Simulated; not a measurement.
# MgF2 (P4_2/mnm): Na_Mg, q = +1

How does the lattice of MgF2 (P4_2/mnm) respond to Na_Mg at charge +1, and which states lie at the filling edge? The model is a cell of 72 host atoms with 1 Mg taken out and 1 Na put in.

Main program and level: unnamed code; plane-wave PAW DFT, PBEsol; relaxation and single points of a defect supercell at fixed charge in a uniform background.

### Step 1. Starting point

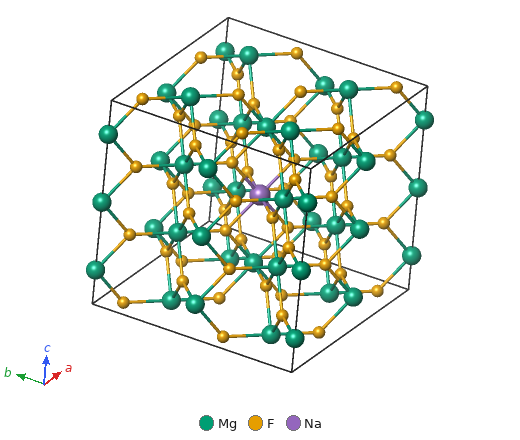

The starting structure, seen from a free direction (magnesium teal, fluorine orange, sodium purple). Some periodic images of atoms are drawn too.

The cell holds 72 atoms: 23 Mg, 48 F and 1 Na. Cell: a = 9.279 Å, b = 9.279 Å, c = 9.191 Å, α = 90.0°, β = 90.0°, γ = 90.0°. It derives from MgF2 (space group P4_2/mnm). Nearest the centre at fractional (0.500, 0.500, 0.667): Na68 at 0.00 Å, F15 at 1.99 Å, F71 at 1.99 Å, F28 at 2.00 Å, F54 at 2.00 Å, F34 at 2.00 Å, F48 at 2.00 Å, Mg62 at 3.06 Å. The cell carries charge +1.

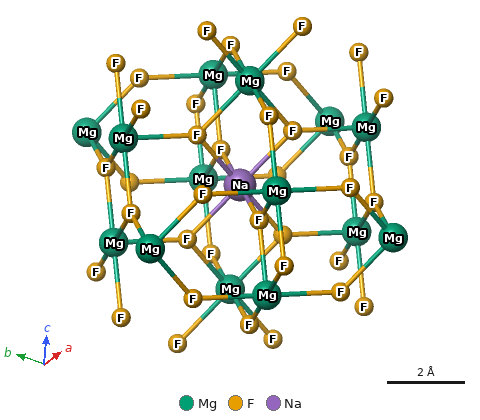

The atoms within 5 Å of the centre.

As a file:

```xyz
72
Lattice="9.2787 0.0000 0.0000 0.0000 9.2787 0.0000 0.0000 0.0000 9.1909" Properties=species:S:1:pos:R:3 pbc="T T T"
Mg    2.3197    2.3197    1.5318
Mg    0.0000    0.0000    0.0000
F     3.2315    3.2315    0.0000
F     3.7276    0.9118    1.5318
F     1.4079    1.4079    0.0000
F     0.9118    3.7276    1.5318
Mg    2.3197    2.3197    4.5955
Mg    0.0000    0.0000    3.0636
F     3.2315    3.2315    3.0636
F     3.7276    0.9118    4.5955
F     1.4079    1.4079    3.0636
F     0.9118    3.7276    4.5955
Mg    2.3197    2.3197    7.6591
Mg    0.0000    0.0000    6.1273
F     3.2315    3.2315    6.1273
F     3.7276    0.9118    7.6591
F     1.4079    1.4079    6.1273
F     0.9118    3.7276    7.6591
Mg    2.3197    6.9591    1.5318
Mg    0.0000    4.6394    0.0000
F     3.2315    7.8709    0.0000
F     3.7276    5.5512    1.5318
F     1.4079    6.0472    0.0000
F     0.9118    8.3669    1.5318
Mg    2.3197    6.9591    4.5955
Mg    0.0000    4.6394    3.0636
F     3.2315    7.8709    3.0636
F     3.7276    5.5512    4.5955
F     1.4079    6.0472    3.0636
F     0.9118    8.3669    4.5955
Mg    2.3197    6.9591    7.6591
Mg    0.0000    4.6394    6.1273
F     3.2315    7.8709    6.1273
F     3.7276    5.5512    7.6591
F     1.4079    6.0472    6.1273
F     0.9118    8.3669    7.6591
Mg    6.9591    2.3197    1.5318
Mg    4.6394    0.0000    0.0000
F     7.8709    3.2315    0.0000
F     8.3669    0.9118    1.5318
F     6.0472    1.4079    0.0000
F     5.5512    3.7276    1.5318
Mg    6.9591    2.3197    4.5955
Mg    4.6394    0.0000    3.0636
F     7.8709    3.2315    3.0636
F     8.3669    0.9118    4.5955
F     6.0472    1.4079    3.0636
F     5.5512    3.7276    4.5955
Mg    6.9591    2.3197    7.6591
Mg    4.6394    0.0000    6.1273
F     7.8709    3.2315    6.1273
F     8.3669    0.9118    7.6591
F     6.0472    1.4079    6.1273
F     5.5512    3.7276    7.6591
Mg    6.9591    6.9591    1.5318
Mg    4.6394    4.6394    0.0000
F     7.8709    7.8709    0.0000
F     8.3669    5.5512    1.5318
F     6.0472    6.0472    0.0000
F     5.5512    8.3669    1.5318
Mg    6.9591    6.9591    4.5955
Mg    4.6394    4.6394    3.0636
F     7.8709    7.8709    3.0636
F     8.3669    5.5512    4.5955
F     6.0472    6.0472    3.0636
F     5.5512    8.3669    4.5955
Mg    6.9591    6.9591    7.6591
Na    4.6394    4.6394    6.1273
F     7.8709    7.8709    6.1273
F     8.3669    5.5512    7.6591
F     6.0472    6.0472    6.1273
F     5.5512    8.3669    7.6591
```

Known beforehand: the electronic dielectric constant, (2.03, 2.03, 2.06), and the static one, (5.73, 5.73, 4.84), from a response run on this crystal (DFPT, PBEsol) at that run's own cell.

The cell's shortest repeat is 9.2 Å.

### Step 2. Geometry, PBEsol

Each atom starts 0.05 Å or so off its site in a random direction: a symmetric start keeps its symmetry, and would miss off-centre moves and Jahn–Teller distortions. Forces are taken at one point at (¼, ¼, ¼). The cell holds 1 electron fewer than the neutral one, with a uniform background that keeps it neutral on the whole.

Input file qp1.relax/input.yaml:

```yaml
crystal:
  lattice:
    - [4.63936861, 0.0, 0.0]
    - [0.0, 4.63936861, 0.0]
    - [0.0, 0.0, 3.06364118]
  atoms:
    - { symbol: Mg, position: [0.5, 0.5, 0.5] }
    - { symbol: Mg, position: [0.0, 0.0, 0.0] }
    - { symbol: F, position: [0.69653738, 0.69653738, 0.0] }
    - { symbol: F, position: [0.80346262, 0.19653738, 0.5] }
    - { symbol: F, position: [0.30346262, 0.30346262, 0.0] }
    - { symbol: F, position: [0.19653738, 0.80346262, 0.5] }
  supercell: [2, 2, 3]
  defects: [{ substitution: { at: 67, symbol: Na } }]
total_charge: 1
basis:
  ecutwfc: 420
  xc_grid: 2
hamiltonian:
  xc: pbesol
  pseudopotentials: { kind: paw, paw: { folder: soft_1 }, xc_functional: pbe }
kpoints:
  mp_grid: { grid: [1, 1, 1], shift: [0.25, 0.25, 0.25] }
scf:
  occupations: { method: fixed }
  max_iter: 100
output:
  forces: true
  charged_corrections: { epsilon: [2.03, 2.03, 2.06], static_epsilon: [5.73, 5.73, 4.84] }
relax:
  f_tol: 0.02
  max_steps: 80
  random_displacement: { amplitude: 0.05, seed: 2032 }
checkpoint:
  write: "../qp1.relax.run"
  compress: false
  write_wavefunctions: true
  write_every: 100000
```

Command:

```sh
> dft run input.yaml --threads 4 --pin off --max-ram 15073MiB --backend cpu --events-out ev --progress --plain --runs-dir out
```

Numbers of over 12 decimals in the logs are rounded to 6 here.

Output:

```text
[... repeated set-up lines and file paths are left out, and long positions are rounded to six places ...]
Engine: dft, aarch64-unknown-linux-gnu
Pseudopotentials: kind: paw
Pseudopotential: Mg, paw, valence charge 10, recommended cutoff 420 eV (normal), soft_1/Mg.paw
Pseudopotential: F, paw, valence charge 7, recommended cutoff 420 eV (normal), soft_1/F.paw
Pseudopotential: Na, paw, valence charge 9, recommended cutoff 420 eV (normal), soft_1/Na.paw
Functional definition: PBEsol
  exchange = pbesol_x
  correlation = pbesol_c
Crystal: 72 atoms, lattice volume = 791.292 Å³
Basis set: ecut = 420 eV, 15483 PW (Γ), exchange–correlation on 128×128×128 points (8 copies of the dense FFT grid, shifted against one another)
Bands: 359, of which v1, the nominal top of the filled ones, is band 287 counted from 1 (286 counted from 0)
Symmetry: 1 space group operations
k-points: 1
Non-local potential: Mg, projectors of the file, l = 0: 3, l = 1: 2, l = 2: 1
Non-local potential: F, projectors of the file, l = 0: 2, l = 1: 2, l = 2: 1
Non-local potential: Na, projectors of the file, l = 0: 3, l = 1: 2, l = 2: 1
PAW form: soft (Blöchl's): semilocal exchange-correlation on the pseudo side does not see the compensation charge
PAW frozen core: Mg, regenerated for the run's functional, and the local potential with it (the file was generated under x = pbe(κ = 0.804, μ = 0.219515), c = pbe(β = 0.066725))
PAW frozen core: F, regenerated for the run's functional, and the local potential with it (the file was generated under x = pbe(κ = 0.804, μ = 0.219515), c = pbe(β = 0.066725))
PAW frozen core: Na, regenerated for the run's functional, and the local potential with it (the file was generated under x = pbe(κ = 0.804, μ = 0.219515), c = pbe(β = 0.066725))
PAW one-centre angular grid: Mg, 110 points (default); XC on 64 Gauss nodes
PAW one-centre angular grid: F, 110 points (default); XC on 64 Gauss nodes
PAW one-centre angular grid: Na, 110 points (default); XC on 64 Gauss nodes
Initial density: superposition of atomic densities (chi_scale 0.1, normalization cell, long waves kept (reshape's long-wave potential 0.08 eV rms))
Initial wavefunctions: pseudopotential atomic-orbital guess
Functional: x = pbesol(κ = 0.804, μ = 0.123457), c = pbesol(β = 0.046)
SCF iter   1: F=—  HF=-84017.796590 eV  |F-HF|=—  |Δ(HF+E_count)|=         —  Δρ=1.20e-1  dr2=8.02e1  ethr=3.10e-3  ⟨swp⟩=4.0  Hψ=1060  notcnv=0  defer=70
preconditioner: auto → Resta (q_TF=auto, 2.586 Å⁻¹)  ε∞=3.0  [insulator: Δε(μ)=0.164 eV  Ē_g=18.313 eV  n_scr=250 (ndim 8)  ℏωp=25.8 eV  f_vac=0.004  ε∞_Penn≈3.0]
SCF iter   2: F=—  HF=-83994.453968 eV  |F-HF|=—  |Δ(HF+E_count)|=    2.33e1  Δρ=6.09e-2  dr2=2.61e1  ethr=3.10e-3  ⟨swp⟩=3.0  Hψ=653  notcnv=0  defer=70
SCF iter   3: F=—  HF=-83992.593990 eV  |F-HF|=—  |Δ(HF+E_count)|=    1.86e0  Δρ=4.64e-2  dr2=1.66e1  ethr=3.10e-3  ⟨swp⟩=3.0  Hψ=495  notcnv=0  defer=67
SCF iter   4: F=—  HF=-83989.744662 eV  |F-HF|=—  |Δ(HF+E_count)|=    2.85e0  Δρ=2.76e-2  dr2=5.71e0  ethr=2.89e-3  ⟨swp⟩=2.0  Hψ=580  notcnv=0  defer=67
SCF iter   5: F=—  HF=-83989.877393 eV  |F-HF|=—  |Δ(HF+E_count)|=   1.33e-1  Δρ=4.97e-2  dr2=1.81e1  ethr=9.95e-4  ⟨swp⟩=3.0  Hψ=580  notcnv=0  defer=70  recentre
SCF iter   6: F=—  HF=-83989.400129 eV  |F-HF|=—  |Δ(HF+E_count)|=   4.77e-1  Δρ=1.93e-2  dr2=3.10e0  ethr=9.95e-4  ⟨swp⟩=3.0  Hψ=489  notcnv=0  defer=70
SCF iter   7: F=—  HF=-83989.104335 eV  |F-HF|=—  |Δ(HF+E_count)|=   2.96e-1  Δρ=1.45e-2  dr2=1.96e0  ethr=5.40e-4  ⟨swp⟩=2.0  Hψ=294  notcnv=0  defer=70
SCF iter   8: F=—  HF=-83989.036841 eV  |F-HF|=—  |Δ(HF+E_count)|=   6.75e-2  Δρ=3.45e-2  dr2=9.93e0  ethr=3.42e-4  ⟨swp⟩=2.0  Hψ=387  notcnv=0  defer=70  recentre
SCF iter   9: F=—  HF=-83988.949088 eV  |F-HF|=—  |Δ(HF+E_count)|=   8.78e-2  Δρ=1.36e-2  dr2=1.54e0  ethr=3.42e-4  ⟨swp⟩=2.0  Hψ=320  notcnv=0  defer=70
SCF iter  10: F=—  HF=-83988.859438 eV  |F-HF|=—  |Δ(HF+E_count)|=   8.97e-2  Δρ=1.09e-2  dr2=9.50e-1  ethr=2.68e-4  ⟨swp⟩=2.0  Hψ=385  notcnv=0  defer=70
SCF iter  11: F=—  HF=-83988.820869 eV  |F-HF|=—  |Δ(HF+E_count)|=   3.86e-2  Δρ=7.45e-3  dr2=5.43e-1  ethr=1.66e-4  ⟨swp⟩=2.0  Hψ=294  notcnv=0  defer=70
SCF iter  12: F=—  HF=-83988.835934 eV  |F-HF|=—  |Δ(HF+E_count)|=   1.51e-2  Δρ=1.49e-2  dr2=1.83e0  ethr=9.45e-5  ⟨swp⟩=2.0  Hψ=295  notcnv=0  defer=70  recentre
SCF iter  13: F=—  HF=-83988.801483 eV  |F-HF|=—  |Δ(HF+E_count)|=   3.45e-2  Δρ=5.71e-3  dr2=3.01e-1  ethr=9.45e-5  ⟨swp⟩=2.0  Hψ=294  notcnv=0  defer=70
SCF iter  14: F=—  HF=-83988.784155 eV  |F-HF|=—  |Δ(HF+E_count)|=   1.73e-2  Δρ=2.92e-3  dr2=5.91e-2  ethr=5.24e-5  ⟨swp⟩=2.0  Hψ=294  notcnv=0  defer=70
SCF iter  15: F=—  HF=-83988.784849 eV  |F-HF|=—  |Δ(HF+E_count)|=   6.95e-4  Δρ=4.50e-3  dr2=1.60e-1  ethr=1.03e-5  ⟨swp⟩=2.0  Hψ=385  notcnv=0  defer=70  recentre
SCF iter  16: F=—  HF=-83988.787599 eV  |F-HF|=—  |Δ(HF+E_count)|=   2.75e-3  Δρ=3.82e-3  dr2=1.37e-1  ethr=1.03e-5  ⟨swp⟩=3.0  Hψ=443  notcnv=0  defer=70
SCF iter  17: F=—  HF=-83988.781544 eV  |F-HF|=—  |Δ(HF+E_count)|=   6.05e-3  Δρ=2.15e-3  dr2=4.24e-2  ethr=1.03e-5  ⟨swp⟩=2.0  Hψ=294  notcnv=0  defer=70
SCF iter  18: F=—  HF=-83988.780399 eV  |F-HF|=—  |Δ(HF+E_count)|=   1.15e-3  Δρ=1.39e-3  dr2=1.81e-2  ethr=7.39e-6  ⟨swp⟩=1.0  Hψ=292  notcnv=0  defer=69
SCF iter  19: F=—  HF=-83988.779688 eV  |F-HF|=—  |Δ(HF+E_count)|=   7.12e-4  Δρ=4.41e-4  dr2=1.59e-3  ethr=3.15e-6  ⟨swp⟩=1.0  Hψ=292  notcnv=0  defer=67
SCF iter  20: F=—  HF=-83988.781208 eV  |F-HF|=—  |Δ(HF+E_count)|=   1.52e-3  Δρ=2.28e-4  dr2=4.00e-4  ethr=2.77e-7  ⟨swp⟩=2.0  Hψ=302  notcnv=0  defer=67
SCF iter  21: F=—  HF=-83988.781203 eV  |F-HF|=—  |Δ(HF+E_count)|=   4.63e-6  Δρ=1.20e-4  dr2=7.09e-5  ethr=6.98e-8  ⟨swp⟩=1.0  Hψ=292  notcnv=0  defer=67
SCF iter  22: F=—  HF=-83988.781217 eV  |F-HF|=—  |Δ(HF+E_count)|=   1.37e-5  Δρ=1.51e-4  dr2=1.84e-4  ethr=1.23e-8  ⟨swp⟩=2.0  Hψ=441  notcnv=0  defer=67  recentre
SCF iter  23: F=—  HF=-83988.781214 eV  |F-HF|=—  |Δ(HF+E_count)|=   3.18e-6  Δρ=3.86e-5  dr2=1.04e-5  ethr=1.23e-8  ⟨swp⟩=2.0  Hψ=438  notcnv=0  defer=67
SCF iter  24: F=-83988.781212 eV  HF=-83988.781216 eV  |F-HF|=4.20e-6  |Δ(HF+E_count)|=   2.23e-6  Δρ=2.63e-5  dr2=5.93e-6  ethr=1.74e-9  ⟨swp⟩=3.0  Hψ=930  notcnv=0
SCF 1 converged in 24 iterations: F = -83988.781212 eV  dr2 = 5.93e-6
  greatest PAW one-centre occupation: 1.000 electrons in one spin orbital (limit 2), on the Na atom at site 67 (counted from 0), in its partial waves of l = 1
relax step   1: F+E_penalty+E_count = -83988.78121185 eV  Δ(F+E_penalty+E_count) = +0.000e0 eV  max|allowed force component| = 1.679e0 eV/Å  Δτ_max = 0.0000 Å  (24 SCF iters, dr2 threshold 1.00e-5 eV, accepted)
[... the SCF cycles and remarks between the steps are left out from here to the last step ...]
relax step   2: F+E_penalty+E_count = -83989.58089293 eV  Δ(F+E_penalty+E_count) = -7.997e-1 eV  max|allowed force component| = 1.049e0 eV/Å  Δτ_max = 0.0673 Å  (13 SCF iters, dr2 threshold 1.00e-4 eV, accepted)
relax step   3: F+E_penalty+E_count = -83990.36614809 eV  Δ(F+E_penalty+E_count) = -7.853e-1 eV  max|allowed force component| = 9.165e-2 eV/Å  Δτ_max = 0.1706 Å  (15 SCF iters, dr2 threshold 6.88e-5 eV, accepted)
relax step   4: F+E_penalty+E_count = -83990.37026357 eV  Δ(F+E_penalty+E_count) = -4.115e-3 eV  max|allowed force component| = 7.057e-3 eV/Å  Δτ_max = 0.0155 Å  (13 SCF iters, dr2 threshold 5.25e-7 eV, accepted)
iter 1 solved again at ethr=8.65e-11 eV; its pass at ethr=3.10e-3 eV (dr2=4.96e-7 eV) is discarded
SCF iter   1: F=—  HF=-83990.370211 eV  |F-HF|=—  |Δ(HF+E_count)|=         —  Δρ=9.35e-6  dr2=4.96e-7  ethr=8.65e-11  ⟨swp⟩=1.0  Hψ=872  notcnv=0  defer=67
SCF iter   2: F=—  HF=-83990.370264 eV  |F-HF|=—  |Δ(HF+E_count)|=   5.27e-5  Δρ=2.84e-5  dr2=7.39e-6  ethr=8.63e-11  ⟨swp⟩=2.0  Hψ=579  notcnv=0  defer=67
SCF iter   3: F=—  HF=-83990.370264 eV  |F-HF|=—  |Δ(HF+E_count)|=   2.50e-7  Δρ=1.43e-5  dr2=1.82e-6  ethr=8.63e-11  ⟨swp⟩=2.0  Hψ=444  notcnv=0  defer=67
SCF iter   4: F=—  HF=-83990.370264 eV  |F-HF|=—  |Δ(HF+E_count)|=   1.87e-8  Δρ=1.14e-5  dr2=1.09e-6  ethr=8.63e-11  ⟨swp⟩=2.0  Hψ=443  notcnv=0  defer=67
SCF iter   5: F=-83990.370264 eV  HF=-83990.370264 eV  |F-HF|=4.82e-8  |Δ(HF+E_count)|=   4.80e-8  Δρ=2.83e-6  dr2=6.90e-8  ethr=1.74e-11  ⟨swp⟩=3.0  Hψ=933  notcnv=0
SCF 5 converged in 5 iterations: F = -83990.370264 eV  dr2 = 6.90e-8
relax step   5: F+E_penalty+E_count = -83990.37026380 eV  Δ(F+E_penalty+E_count) = -2.277e-7 eV  max|allowed force component| = 7.067e-3 eV/Å  Δτ_max = 0.0000 Å  (5 SCF iters, accepted)
NSCF: frozen V_eff on 1 k-points
the band table was solved once a step of the walk had ended and its energy, with any forces and stress, was formed, with the checks that follow a solve (1506 applications of the Hamiltonian). They found nothing against the state; [...]
SCF converged after 5 iterations
Free energy (F): -83990.370264 eV
Harris-Foulkes:  -83990.370264 eV  (|F-HF|=4.82e-8)
Internal energy: -83990.370264 eV  (E = F + TS)
E sigma→0 (E₀):  -83990.370264 eV
Fermi energy:    1.821075 eV
--- Per-component energies (eV) ---
  E_band       = -9782.950484
  E_kinetic    = 11272.967730
  E_local      = -66184.075786  (includes V_loc(G=0)·N_el)
  E_nonlocal   = 8971.850368
  E_hartree    = 23138.372656
  E_xc         = -4306.173442
  E_vxc        = -5561.635460  (∫ρ·V_xc dr)
  E_paw        = -16462.691448  (= ΣΔE_a)
  E_vpaw       = -4558.831567  (= ΣTr[D̂ρ^β])
  E_aug_tail   = 0.029531  (compensation charges beyond the density's cutoff)
  E_ewald      = -40424.095648
  E_core_change = 3.445775  (= ΣΔE_core)
  E_smearing   = -0.000000  (= −TS)
  E_closure    = 0.000000  (closes the sum)
  E_deformation_potential = 12.814892  (in the stress; not in F)
  Σ components = -83990.370264   (vs F -83990.370264, Δ=0.00e0)
--- Forces (eV/Å), atoms counted from 1 ---
  atom   1  Mg    -0.00007233     0.00232856     0.00031807
  atom   2  Mg     0.00169444    -0.00071325     0.00143834
  [... 12 atoms left out ...]
  atom  15  F     -0.00138827     0.00007457    -0.00155065
  [... 12 atoms left out ...]
  atom  28  F     -0.00529286    -0.00171965    -0.00119370
  [... 5 atoms left out ...]
  atom  34  F      0.00174132     0.00535654     0.00126567
  atom  35  F      0.00173621    -0.00186170    -0.00073779
  [... 12 atoms left out ...]
  atom  48  F     -0.00004465    -0.00670591    -0.00204995
  [... 5 atoms left out ...]
  atom  54  F      0.00706806     0.00014160     0.00261881
  [... 1 atom left out ...]
  atom  56  Mg    -0.00065179    -0.00041980     0.00115077
  [... 5 atoms left out ...]
  atom  62  Mg     0.00056030     0.00195108    -0.00224533
  [... 5 atoms left out ...]
  atom  68  Na     0.00083892    -0.00010731     0.00007476
  [... 2 atoms left out ...]
  atom  71  F      0.00262153     0.00251794     0.00199242
  [... 1 atom left out ...]
  max |Σ_I F_I| component: 1.04e-4 eV/Å
--- Charged-cell corrections in eV (Makov–Payne, q = +1.000 e, ε = [5.730, 5.730, 4.840]) ---
  F (periodic)     = -83990.370264  (uncorrected; the corrections below are reported, never added to it)
  E_corr1          = +0.406973  (monopole, q²α_M/2ε̄L, of the cell on which ε is isotropic)
  F Makov-Payne    = -83989.963291  (F + E_corr1; no measured alignment; for a localised charge, not one spread in a band: unchecked)
  no potential alignment in this run, which stands beside a crystal: run the host's input off dft write-host-input, and read the two finished runs by dft place-levels (neither reads a slab, a wire or a sheet, whose cell leaves a vacuum)
--- Band table (eV) ---
  k-point 0: bands = ["-68.3565", "-68.3564", "-68.3304", "-68.3298", [... 351 left out ...] "17.7718", "17.8021", "17.8358", "17.8996"]
--- Relaxed structure (5 steps of the walk, 5 accepted, 0 SCFs on fresh bases) ---
  F+E_penalty+E_count = -83990.37026380 eV   max|allowed force component| = 7.067e-3 eV/Å
  atoms:
    - { symbol: Mg, position: [0.249531, 0.250028, 0.166410] }
    - { symbol: Mg, position: [-2.595422819178388e-5, 0.000578, 3.7937864030536175e-6] }
    [... 12 atoms left out ...]
    - { symbol: F, position: [0.338388, 0.338826, 0.666014] }
    [... 12 atoms left out ...]
    - { symbol: F, position: [0.395423, 0.606353, 0.480346] }
    [... 5 atoms left out ...]
    - { symbol: F, position: [0.394233, 0.605152, 0.852210] }
    - { symbol: F, position: [0.151582, 0.652466, 0.666234] }
    [... 12 atoms left out ...]
    - { symbol: F, position: [0.605679, 0.396028, 0.480468] }
    [... 5 atoms left out ...]
    - { symbol: F, position: [0.604473, 0.394819, 0.852058] }
    [... 1 atom left out ...]
    - { symbol: Mg, position: [0.500080, 0.500595, 0.000932] }
    [... 5 atoms left out ...]
    - { symbol: Mg, position: [0.499920, 0.500460, 0.331613] }
    [... 5 atoms left out ...]
    - { symbol: Na, position: [0.499833, 0.500619, 0.666271] }
    [... 2 atoms left out ...]
    - { symbol: F, position: [0.661595, 0.662126, 0.666570] }
    [... 1 atom left out ...]
```

Elapsed: 99 s, on 4 threads of Arm Neoverse V1, shared host; peak memory 1.8 GiB.

The steps of the relaxation:

```csv
step,energy less that of the first step (eV),largest force component (eV/Å)
1,0.0000,1.6794
2,-0.7997,1.0489
3,-1.5849,0.0916
4,-1.5891,0.0071
5,-1.5891,0.0071
```

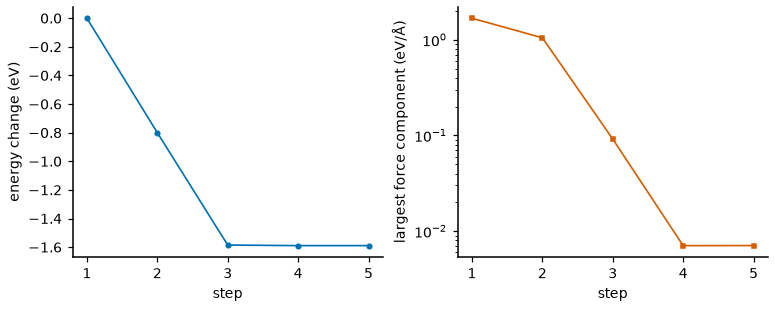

Energy and largest force along the relaxation.

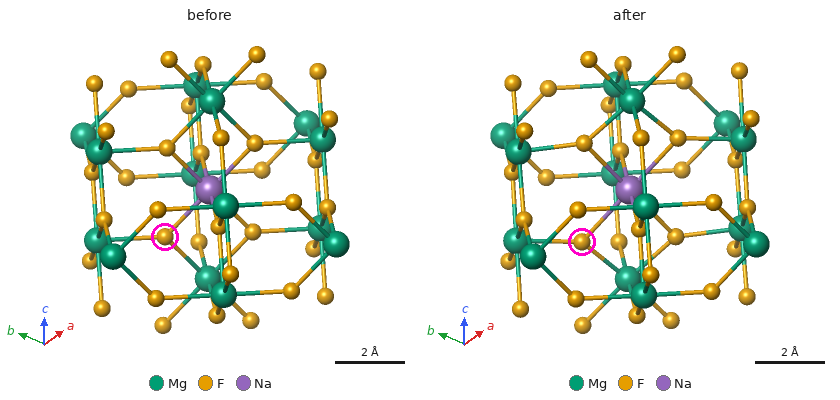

Before and after: the atoms that start within 5 Å of the centre. F28, which moves most, is ringed if it is among them.

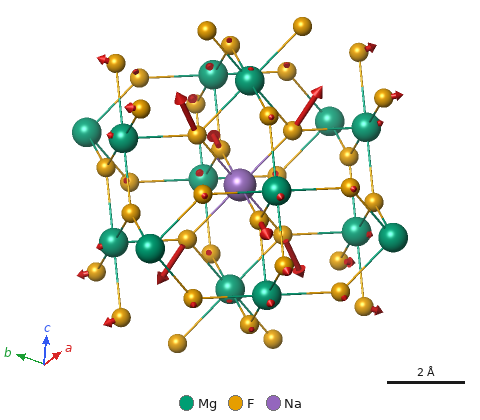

Displacements in the relaxation from the typed sites near the centre, exaggerated, the mean shift taken out; the longest in the cell stands for 0.20 Å.

The atoms that moved most (Å, from the sites as typed, ahead of the random displacement, the mean shift of all atoms taken out):

```csv
atom,dx,dy,dz,length
F28,-0.058,0.070,-0.177,0.199
F34,-0.069,0.059,0.177,0.199
F48,0.069,-0.058,-0.176,0.198
F54,0.058,-0.069,0.176,0.197
F15,-0.092,-0.093,-0.002,0.130
F71,0.092,0.091,0.003,0.129
F21,-0.027,0.041,0.014,0.051
F47,0.027,-0.040,-0.013,0.050
```

The largest force component ends at 0.0071 eV/Å, within the tolerance of 0.02 eV/Å. The energy fell by 1.59 eV, counted from the randomly displaced start.

Neighbours of Na68 at the end:

```csv
atom,distance (Å)
F15,2.121
F71,2.121
F28,2.196
F34,2.196
F54,2.196
F48,2.196
Mg62,3.076
Mg56,3.076
```

(Part 1 of 2 ends here.)

[Logs are printed without paths, hosts, clocks, repeated set-up lines and the standing remarks that a program may print on its own settings, such as how far it seeks lower states.]

[Hosts, paths, dates, database ids (printed as entryN), source tags and the programs' standing remarks are cut or masked in the printed files.]

[A defect's name tells the site on which it was built; relaxed atoms can leave that site.]

[For some hosts the program warned that the k-mesh of the response run may be too coarse for force constants and the static dielectric constant; such warnings are not shown here.]
